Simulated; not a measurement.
**InH₂+ (singlet): one geometry, many settings at scale of all distances = 1.511**

Aim: run InH₂+ (singlet) at one geometry under a spread of methods and options, and see what each costs and gives.

Computed with an electronic-structure code, Gaussian basis. Level: the settings change from run to run.

19 further runs of the same task are left out: 12 that didn't finish, 7 set aside as unsound or not needed.

### 1 The system

The geometry derives from a PBE0/def2-TZVP stationary point (not a proven minimum). All distances are scaled together. No spin-orbit coupling is included. Elements past krypton take def2 core potentials.

3 atoms, charge 1, spin multiplicity 1.

Atoms are counted from 1 here; the program's logs count them from 0.

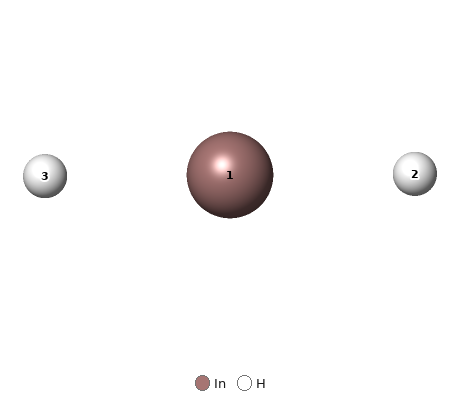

The structure; indium brown, hydrogen white; atoms are numbered from 1 in the order of the file.

As a file:

```
atom   x (Å)   y (Å)    z (Å)
 In1  0.0000  0.0000   0.0000
  H2  0.0000  0.0000  -2.5164
  H3  0.0000  0.0000   2.5164
```

### 2 CCSD(T) on RHF/def2-mTZVP

in.yaml reads:

```yaml
crystal:
  periodic: [false, false, false]
  atoms:
    - {symbol: In, position_ang: [0.000000, 0.000000, 0.000000]}
    - {symbol: H, position_ang: [0.000000, 0.000000, -2.516419]}
    - {symbol: H, position_ang: [0.000000, 0.000000, 2.516419]}
basis:
  gaussian: {orbitals: def2-mTZVP, point_charges: [{charge: -0.50, position_ang: [4.098, 0.871, 0.325]}]}
total_charge: 1
magnetization: {spin_polarized: false}
correlation: {method: ccsd_t, electrons: outside_noble_gas}
scf: {lower_state_search: full}
```

Launch:

```sh
$ dft run in.yaml --threads 1 --pin off --events-out ev --progress --plain --max-ram 2393MiB
```

The program printed, shortened:

```text
Functional definition: HF
  name "HF"
  cite "Fock, Z. Phys. 61, 126 (1930) doi:10.1007/BF01340294"
  parent pbe
[...]
509 factors; integrals over basis functions are off by at most 1.2e-4 eV
[...]
mean field -5170.21181023 eV, -190.0017795306 hartree, gradient 2.6e-6 eV, S^2 0.000000; 0 other end points of the search recorded, 0 dependent functions left out; unrestricted orbitals would lower it
[...]
unrestricted determinant -5172.39559931 eV, -190.0820322990 hartree, S^2 1.0213
9 core orbitals not correlated: weight in the atoms' cores, before any rotation towards them, 1.000 or more for the frozen orbitals, at most 0.000 for the correlated occupied ones
reference -5170.21181023 eV, -190.0017795306 hartree; 2, 2 occupied and 31, 31 virtual orbitals, 509 factors
second order -1.69570810 eV of doubles, -0.00000000 eV of singles
cycle   1  -2.18249850 eV  change   -5.9e-1 eV  update   1.3e-1
[...]
cycle  13  -3.24973927 eV  change   -7.4e-7 eV  update   1.3e-6
perturbative correction -0.14908330 eV, -0.0054787101 hartree
WARN: these amplitudes may be one of several solutions (largest doubles amplitude 0.57, level shift 0.80 eV)
Total energy: -5173.61063280 eV, -190.1266839560 hartree
```

Run time: 2.4 s. Hardware: 1 thread of Intel Xeon at 2.50GHz, shared host.

From the report: correlation -3.3988 eV; T1 0.092; largest double amplitude 0.57. The report flags that the cluster equations may have other roots.

### 3 CCSD on RHF/def2-TZVPP

in.yaml reads:

```yaml
crystal:
  periodic: [false, false, false]
  atoms:
    - {symbol: In, position_ang: [0.000000, 0.000000, 0.000000]}
    - {symbol: H, position_ang: [0.000000, 0.000000, -2.516419]}
    - {symbol: H, position_ang: [0.000000, 0.000000, 2.516419]}
basis:
  gaussian: {orbitals: def2-TZVPP}
total_charge: 1
magnetization: {spin_polarized: false}
correlation: {method: ccsd, electrons: outside_noble_gas}
```

Same command.

The program printed, shortened:

```text
Functional definition: HF
  name "HF"
  cite "Fock, Z. Phys. 61, 126 (1930) doi:10.1007/BF01340294"
  parent pbe
[...]
621 factors; integrals over basis functions are off by at most 1.3e-3 eV
[...]
mean field -5168.58770806 eV, -189.9420948768 hartree, gradient 5.9e-6 eV, S^2 0.000000; 0 other end points of the search recorded, 0 dependent functions left out; unrestricted orbitals would lower it
unrestricted determinant -5170.73728808 eV, -190.0210904852 hartree, S^2 1.0157
9 core orbitals not correlated: weight in the atoms' cores, before any rotation towards them, 0.999 or more for the frozen orbitals, at most 0.000 for the correlated occupied ones
reference -5168.58770806 eV, -189.9420948768 hartree; 2, 2 occupied and 67, 67 virtual orbitals, 621 factors
second order -2.03383152 eV of doubles, -0.00000000 eV of singles
cycle   1  -2.44280484 eV  change   -5.2e-1 eV  update   1.2e-1
[...]
cycle  13  -3.36552321 eV  change    1.2e-6 eV  update   6.4e-7
WARN: these amplitudes may be one of several solutions (largest doubles amplitude 0.53, level shift 0.76 eV)
Total energy: -5171.95323127 eV, -190.0657755733 hartree
```

Run time: 5 s. Hardware: 1 thread of Intel Xeon at 2.50GHz, shared host.

From the report: correlation -3.3655 eV; T1 0.084; largest double amplitude 0.53. The report flags that the cluster equations may have other roots.

### 4 HF/def2-SVPD

in.yaml reads:

```yaml
crystal:
  periodic: [false, false, false]
  atoms:
    - {symbol: In, position_ang: [0.000000, 0.000000, 0.000000]}
    - {symbol: H, position_ang: [0.000000, 0.000000, -2.516419]}
    - {symbol: H, position_ang: [0.000000, 0.000000, 2.516419]}
basis:
  gaussian: {orbitals: def2-SVPD}
total_charge: 1
magnetization: {spin_polarized: true, initial_magnetization: 0}
hamiltonian: {xc: hf, pseudopotentials: {relativity: none}}
accuracy: high
output: {forces: true, orbitals: {seedname: orbitals}}
```

Launched as before.

The program printed, shortened:

```text
Functional definition: HF
  name "HF"
  cite "Fock, Z. Phys. 61, 126 (1930) doi:10.1007/BF01340294"
  parent pbe
[...]
1074 factors; integrals over basis functions are off by at most 2.9e-9 eV
[...]
mean field -5170.61657838 eV, -190.0166544857 hartree, gradient 1.1e-8 eV, S^2 1.014677; 3 other end points of the search recorded, 0 dependent functions left out
[...]
reference -5170.61657838 eV, -190.0166544857 hartree; 11, 11 occupied and 37, 37 virtual orbitals, 1074 factors
Total energy: -5170.61657838 eV, -190.0166544857 hartree
Atom 0 at     0.000000     0.000000     0.000000 Å, force     0.000000    -0.000000     0.000000 eV/Å
Atom 1 at     0.000000     0.000000    -2.516419 Å, force     0.000000    -0.000000     0.179093 eV/Å
Atom 2 at     0.000000     0.000000     2.516419 Å, force    -0.000000     0.000000    -0.179093 eV/Å
Dipole moment:    -0.000000     0.000000     0.000000 e Å
```

Wall time 6.5 s (1 thread of Intel Xeon at 2.50GHz, shared host).

From the report: ⟨S²⟩ of the determinant 1.015 (pure singlet: 0.00). The determinant is far from a pure spin state, so its energy mixes those of several spin states (harmless only where they are near-degenerate, as at dissociation).

### 5 All runs side by side

Where basis and cores are those of an earlier FCI/def2-TZVPP run (-5172.0862 eV), and the state is the same kind, the miss against it is given. † marks a result that the program doubts.

```
                                              level         correlated  functions  energy (eV)  from FCI (meV)   time
CCSD(T) on RHF/def2-mTZVP (beside a point charge) †  outside noble gas         42   -5173.6106                  2.4 s
                           CCSD on RHF/def2-TZVPP †  outside noble gas         78   -5171.9532           132.9    5 s
                                       HF/def2-SVPD                            48   -5170.6166                  6.5 s
```

### 6 Results

| quantity | value |
| --- | --- |
| runs | 3 |
| quickest | CCSD(T) on RHF/def2-mTZVP (beside a point charge) †, 2.4 s |
| slowest | HF/def2-SVPD, 6.5 s |

Total energies in different bases, with other cores or another treatment of relativity can't be set against each other. HF/def2-SVPD took 3 times as long as CCSD(T) on RHF/def2-mTZVP (beside a point charge) †; the jobs differ in more than the method.
